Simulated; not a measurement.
# B₂ (triplet): inputs that go wrong at distance B1–B2 = 5.287 Å

2 inputs are run for B₂ (triplet) as typed; the log has to tell whether the result can be used and what must change.

The runs use an electronic-structure code, Gaussian basis; the settings change from run to run.

16 further runs of the same task are left out: 8 that didn't finish, 8 set aside as unsound or not needed.

**1. The system**

The geometry derives from a PBE0/def2-TZVP stationary point (not a proven minimum). One bond is set to the value named and the two fragments are kept rigid.

2 atoms, charge 0, spin multiplicity 3.

Atoms are counted from 1 here; the program's logs count them from 0.

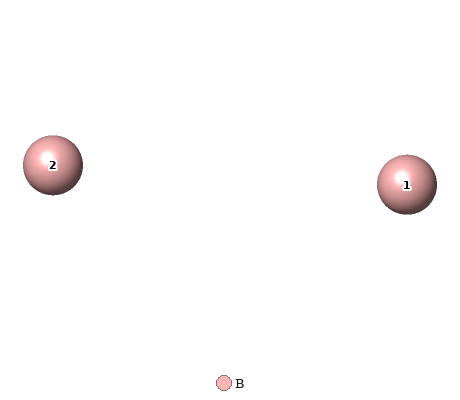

The geometry (boron pink); atoms are numbered from 1 in the order of the file.

Coordinates:

```xyz
2
charge 0, multiplicity 3
B     0.0000    0.0000    0.0000
B     0.0000    0.0000    5.2870
```

**2. Input 1**

in.yaml reads:

```yaml
crystal:
  periodic: [false, false, false]
  atoms:
    - {symbol: B, position_ang: [0.000000, 0.000000, 0.000000]}
    - {symbol: B, position_ang: [0.000000, 0.000000, 5.287000]}
basis:
  gaussian: {orbitals: cc-pVDZ}
magnetization: {spin_polarized: false, initial_magnetization: 2}
correlation: {active_space: {window: {electrons: 2, orbitals: 5}, states: [{multiplicity: 3, weights: [1, 0.5, 1]}]}}
symmetry: c1
```

Launch:

```bash
> dft run in.yaml --threads 1 --pin off --events-out ev --progress --plain --max-ram 2393MiB
```

Standard output:

```text
Error: YAML parse error: error: line 10 column 1: unknown field `symmetry`, expected one of crystal, accuracy, basis, kpoints, hamiltonian, magnetization, projection, total_charge, correlation, batch, efield, external_charges, scf, relax, neb, saddle, md, ramp, phonons, dielectric, real_time, elastic, magnetic_configurations, gw, evaluate, workflow, output, checkpoint, execution
  --> <input>:10:1
   |
 8 | magnetization: {spin_polarized: false, initial_magnetization: 2}
 9 | correlation: {active_space: {window: {electrons: 2, orbitals: 5},…
10 | symmetry: c1
   | ^ unknown field `symmetry`, expected one of crystal, accuracy, basis, kpoints, hamiltonian, magnetization, projection, total_charge, correlation, batch, efield, external_charges, scf, relax, neb, saddle, md, ramp, phonons, dielectric, real_time, elastic, magnetic_configurations, gw, evaluate, workflow, output, checkpoint, execution
```

Run time: 0.03 s. Hardware: 1 thread of Arm Neoverse V1, shared host.

Diagnosis: The run was refused. The input holds a key that the program doesn't read here. To mend it, remove it or spell it as the reference does.

**3. Input 2**

in.yaml reads:

```yaml
crystal:
  periodic: [false, false, false]
  atoms:
    - {symbol: B, position_ang: [0.000000, 0.000000, 0.000000]}
    - {symbol: B, position_ang: [0.000000, 0.000000, 5.287000]}
basis:
  gaussian: {orbitals: def2-TZVPP}
magnetization: {spin_polarized: false, initial_magnetization: 2}
correlation: {method: ccsdtq, electrons: all}
```

The command is unchanged.

Standard output:

```text
Functional definition: HF
  name "HF"
  cite "Fock, Z. Phys. 61, 126 (1930) doi:10.1007/BF01340294"
  parent pbe
  exchange = exact_x
  correlation = 0
629 factors; integrals over basis functions are off by at most 9.2e-8 eV
mean field evaluation 1: about -1331.5517 eV, gradient 2.6e0 eV
mean field evaluation 2: about -1331.5520 eV, gradient 2.6e0 eV
mean field evaluation 4: about -1331.7353 eV, gradient 5.0e-1 eV
mean field evaluation 8: about -1331.7375 eV, gradient 1.5e-3 eV
mean field evaluation 16: about -1333.0183 eV, gradient 4.4e0 eV
mean field evaluation 32: about -1334.9085 eV, gradient 9.3e-8 eV
mean field evaluation 64: about -1334.9085 eV, gradient 9.2e-3 eV
mean field evaluation 96: about -1334.8991 eV, gradient 5.4e-2 eV
mean field evaluation 128: about -1334.8997 eV, gradient 6.9e-2 eV
mean field evaluation 160: about -1334.9018 eV, gradient 1.7e-6 eV
mean field evaluation 192: about -1334.9072 eV, gradient 1.6e-2 eV
mean field evaluation 224: about -1334.9042 eV, gradient 8.0e-1 eV
mean field evaluation 256: about -1334.9061 eV, gradient 3.2e-2 eV
mean field evaluation 288: about -1334.9070 eV, gradient 1.6e-1 eV
mean field evaluation 320: about -1334.8991 eV, gradient 9.2e-5 eV
mean field evaluation 352: about -1334.8991 eV, gradient 1.9e-6 eV
mean field evaluation 384: about -1334.8564 eV, gradient 2.0e0 eV
mean field evaluation 416: about -1334.8913 eV, gradient 1.7e-1 eV
mean field evaluation 448: about -1334.9018 eV, gradient 3.7e-4 eV
mean field evaluation 480: about -1334.8756 eV, gradient 1.3e0 eV
mean field evaluation 512: about -1331.6537 eV, gradient 8.6e-3 eV
mean field evaluation 544: about -1331.3230 eV, gradient 3.1e-2 eV
mean field evaluation 576: about -1331.2133 eV, gradient 1.3e0 eV
mean field evaluation 608: about -1334.9011 eV, gradient 1.2e-1 eV
mean field evaluation 640: about -1331.6509 eV, gradient 4.2e-1 eV
mean field evaluation 672: about -1331.2936 eV, gradient 4.9e-4 eV
mean field evaluation 704: about -1331.3977 eV, gradient 9.2e-3 eV
mean field evaluation 736: about -1331.2220 eV, gradient 1.2e-3 eV
mean field evaluation 768: about -1331.7375 eV, gradient 1.0e-3 eV
mean field evaluation 800: about -1331.2900 eV, gradient 8.3e-1 eV
mean field evaluation 832: about -1331.4773 eV, gradient 1.3e-1 eV
mean field evaluation 864: about -1331.3231 eV, gradient 1.3e-2 eV
mean field -1334.90852740 eV, -49.0569835484 hartree, gradient 1.3e-10 eV, S^2 2.000000; 25 other end points of the search recorded, 0 dependent functions left out
mean field evaluation 896: about -1331.7876 eV, gradient 2.3e-1 eV
mean field evaluation 928: about -1335.0622 eV, gradient 2.6e0 eV
mean field evaluation 960: about -1335.1129 eV, gradient 4.9e-2 eV
mean field evaluation 992: about -1335.0803 eV, gradient 1.3e0 eV
mean field evaluation 1024: about -1335.1229 eV, gradient 4.0e-4 eV
mean field evaluation 1056: about -1335.1216 eV, gradient 3.4e-2 eV
mean field evaluation 1088: about -1331.5167 eV, gradient 1.8e-1 eV
determinant -1334.90852740 eV, -49.0569835484 hartree, with singles and doubles -1339.61785121 eV, -49.2300480064 hartree
determinant -1334.90724681 eV, -49.0569364876 hartree, with singles and doubles -1339.61648722 eV, -49.2299978805 hartree
determinant -1334.90181763 eV, -49.0567369689 hartree, with singles and doubles -1339.61116340 eV, -49.2298022340 hartree
determinant -1334.89912647 eV, -49.0566380707 hartree, with singles and doubles -1339.60814010 eV, -49.2296911297 hartree
determinant -1334.88988943 eV, -49.0562986155 hartree, with singles and doubles -1339.60150297 eV, -49.2294472195 hartree
determinant -1331.73752885 eV, -48.9404515010 hartree, with singles and doubles -1338.01513587 eV, -49.1711493039 hartree
determinant -1331.65366176 eV, -48.9373694423 hartree, with singles and doubles -1337.97120213 eV, -49.1695347688 hartree
determinant -1331.47526838 eV, -48.9308136065 hartree, with singles and doubles -1337.97518412 eV, -49.1696811043 hartree
determinant -1334.90852740 eV, -49.0569835484 hartree, with singles and doubles -1339.47719304 eV, -49.2248789139 hartree
determinant -1334.90724681 eV, -49.0569364876 hartree, with singles and doubles -1339.47602253 eV, -49.2248358987 hartree
determinant -1334.90181763 eV, -49.0567369689 hartree, with singles and doubles -1339.47068636 eV, -49.2246397978 hartree
determinant -1334.89912647 eV, -49.0566380707 hartree, with singles and doubles -1339.46840255 eV, -49.2245558695 hartree
determinant -1334.88988943 eV, -49.0562986155 hartree, with singles and doubles -1339.46180468 eV, -49.2243134023 hartree
mean field evaluation 1120: about -1334.9085 eV, gradient 2.5e-6 eV
reference -1334.90852740 eV, -49.0569835484 hartree; 6, 4 occupied and 56, 58 virtual orbitals, 629 factors
Error: with its amplitudes the run needs 8.62 GiB of memory by its plan, which may be too low or too high, and 2.33 GiB are given
refused for memory
```

It took 26 s on 1 thread of Arm Neoverse V1, shared host; peak memory 0.25 GiB.

Diagnosis: The run was refused for memory. The method is too large for the memory allowed. Cure: freeze cores, shrink the basis or take a lower level.

**4. Summary**

```
input                      level          ended                                                     cause    time
    1        CASSCF(2,5)/cc-pVDZ        refused  the input holds a key that the program doesn't read here  0.03 s
    2  CCSDTQ on ROHF/def2-TZVPP  out of memory            the method is too large for the memory allowed    26 s
```

1 refused, 1 out of memory.
